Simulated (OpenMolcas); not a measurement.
Multiconfigurational calculation for Pa⁴⁺

System: Pa⁴⁺, among 6 point charges of −0.5 e at 2.29 Å, trigonal antiprism (D3d), axial distortion 0.94, whose field is part of the energies.
Method: state-averaged SS-CASPT2, IPEA shift 0.25, imaginary shift 0.1 hartree, closed shells 6s 6p correlated, active space 1 electron in the shell 5f, basis ANO-RCC-VDZP, DKH2 scalar Hamiltonian, spin-orbit coupling by RASSI with atomic mean-field integrals (OpenMolcas).

**The input**
```
&GATEWAY
Coord
1

Pa 0.0 0.0 0.0
Basis=ANO-RCC-VDZP
Group=XYZ
NoMove
AngMom=0.0 0.0 0.0
AMFI
XField
3 Angstrom 0
0.000000 1.790965 1.427076 -0.500000
1.551021 -0.895482 1.427076 -0.500000
1.551021 0.895482 -1.427076 -0.500000
&SEWARD
&RASSCF
FileOrb=start.orb
Symmetry=2
Spin=2
nActEl=1 0 0
Inactive=21 22
Ras2=0 7
CIRoot=7 7 1
SDav=7
CIMx=300
Iter=120 100
PrWF=0.3
OrbListing=Nothing
MaxOrb=0
>>> COPY $Project.JobIph JOB001
&RASSI
NrOfJobIphs=1 7
1 2 3 4 5 6 7
IphNames
JOB001
EJob
SpinOrbit
DIPRint=1.0
SOCoupling=1000.0
Subsets=2
Property=9
'ANGMOM' 1 'ANGMOM' 2 'ANGMOM' 3 'MLTPL  1' 1 'MLTPL  1' 2 'MLTPL  1' 3
'AMFI' 1 'AMFI' 2 'AMFI' 3
SOProperty=3
'ANGMOM' 1 'ANGMOM' 2 'ANGMOM' 3
>>> COPY JOB001 $Project.JobIph
&CASPT2
Multistate=7 1 2 3 4 5 6 7
NoMult
Frozen=20 19
IPEA=0.25
Imaginary=0.1
MaxIter=60
WThr=0.0 0.3 0.05
PrWF=0.5
NoMix
```

The file start.orb holds starting orbitals from an earlier step. A driver script formed the levels outside the program, from RASSI's spin-orbit matrix and the CASPT2 energies (for multi-state variants, the effective Hamiltonian), averaged over the components of each term or state. The log and the time are those of the CASPT2 step.

Hardware: 1 CPU thread, shared host.

Launched with:
```bash
OMP_NUM_THREADS=1 MOLCAS_MEM=2252 MOLCAS_PROJECT=a pymolcas a.inp > a.log  # once for each step of the input, in one work folder
```

**Output (extracts)**
```
--- CASPT2 ---
Orbital specifications:
      -----------------------

      Symmetry species                           1   2
                                                ag  au
      Frozen orbitals                           20  19
      Inactive orbitals                          1   3
      Active orbitals                            0   7
      Secondary orbitals                        21  13
      Deleted orbitals                           0   0
      Number of basis functions                 42  42
Type of calculation                        SS-CASPT2
      Fock operator                              state-specific
      IPEA shift                                 0.25
      Real shift                                 0.00
      Imaginary shift                            0.10
      The input orbitals will be transformed to quasi-canonical
Reference energy:      -27178.2033545182
      E2 (Non-variational):      -0.1523290583
      Shift correction:          -0.0001559277
      E2 (Variational):          -0.1524849860
      Total energy:          -27178.3558395042
      Residual norm:              0.0000000886
      Reference weight:           0.95525
      Contributions to the CASPT2 correlation energy
      Active & Virtual Only:         -0.0000000000
      One Inactive Excited:          -0.0325616710
      Two Inactive Excited:          -0.1197673872
Reference energy:      -27178.2021381098
      E2 (Non-variational):      -0.1517504534
      Shift correction:          -0.0001526664
      E2 (Variational):          -0.1519031198
      Total energy:          -27178.3540412296
      Residual norm:              0.0000000872
      Reference weight:           0.95570
      Contributions to the CASPT2 correlation energy
      Active & Virtual Only:          0.0000000000
      One Inactive Excited:          -0.0320210983
      Two Inactive Excited:          -0.1197293552
::    CASPT2 Root  1     Total energy: -27178.35583950
::    CASPT2 Root  2     Total energy: -27178.35404123
::    CASPT2 Root  3     Total energy: -27178.35309421
::    CASPT2 Root  4     Total energy: -27178.35304846
::    CASPT2 Root  5     Total energy: -27178.35021260
::    CASPT2 Root  6     Total energy: -27178.35029009
::    CASPT2 Root  7     Total energy: -27178.35009588
```

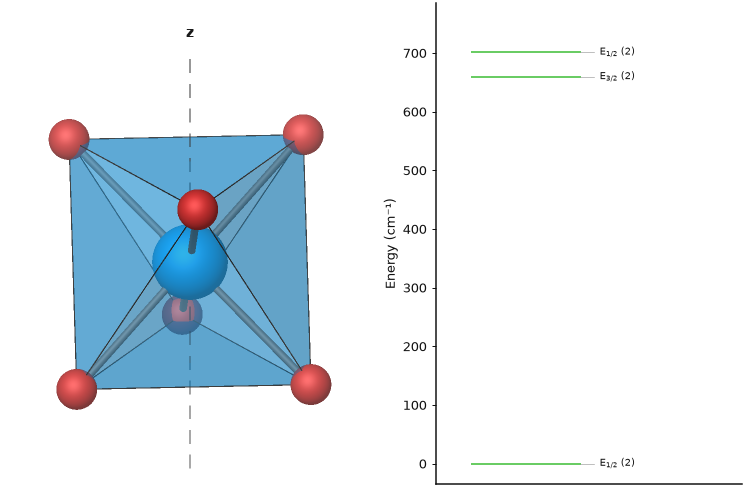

*Pa⁴⁺ (5f) among 6 point charges of −0.5 e at 2.29 Å, arranged as: trigonal antiprism (D3d), axial distortion 0.94, with its levels. Labels give the representation in O, Td, D4 or D3 as the site allows (double group for half-integer spin) where it could be assigned and, in brackets, the degeneracy; spin-free states, where drawn, share the zero of the spin-orbit levels.*

The ground level is E₁/₂, a Kramers doublet, 100 % from states of spin multiplicity 2, effective J = 2.50, with |mJ| = 5/2 the largest share (73 %). Its principal g values are 0.63, 0.63 and 2.85, easy-axis. The next level lies at 659 cm⁻¹ (E₃/₂). The lowest J multiplet spreads over 701 cm⁻¹.

**Results in brief**

- outcome: converged
- energy of the lowest spin-free term: −27178.35584 hartree
- energy of the lowest spin-orbit level: −27178.37116 hartree
- CASPT2 correlation energy: −0.1525 hartree
- largest spread among components of a term: 42.6 cm⁻¹
- lowest reference weight: 0.955
- wall time: 1.6 s

**Notes**

To bear in mind: point charges have no covalency.
